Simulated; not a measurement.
# How the lattice of Zr takes up heat

Zirconium (Zr), hexagonal, space group P6₃/mmc (No. 194); a = 3.186 Å and c = 5.112 Å. The phonons behind the curve were computed with PBEsol by density-functional perturbation theory on 3 × 3 × 2 wavevectors (a plane-wave cutoff of 420 eV and 18 × 18 × 10 k-points), at the computed lattice constants.

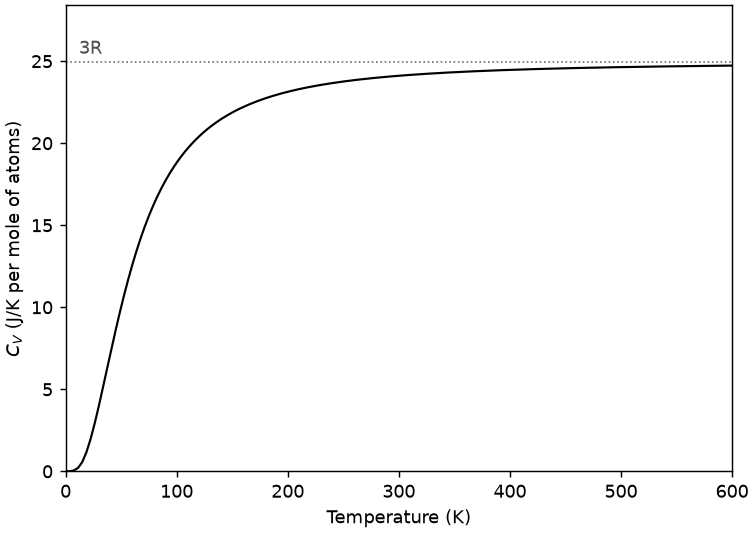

At 300 K the heat capacity is 24.1 J/K per mole of atoms, 97 % of the classical 3R = 24.9. Half of 3R is reached at 60 K and 90 % at 168 K. The highest phonon frequency is 207 cm⁻¹, which corresponds to 297 K: far below that temperature the stiffest modes are hardly excited. All of this is harmonic, at constant volume.

Run time: 6.6 min on 4 threads of Intel Xeon at 2.50GHz (Skylake/Cascade Lake), shared host (DFPT phonons, PBEsol, Zr, 2 atoms, k-mesh 18×18×10, cutoff 420 eV, q-mesh 3×3×2).
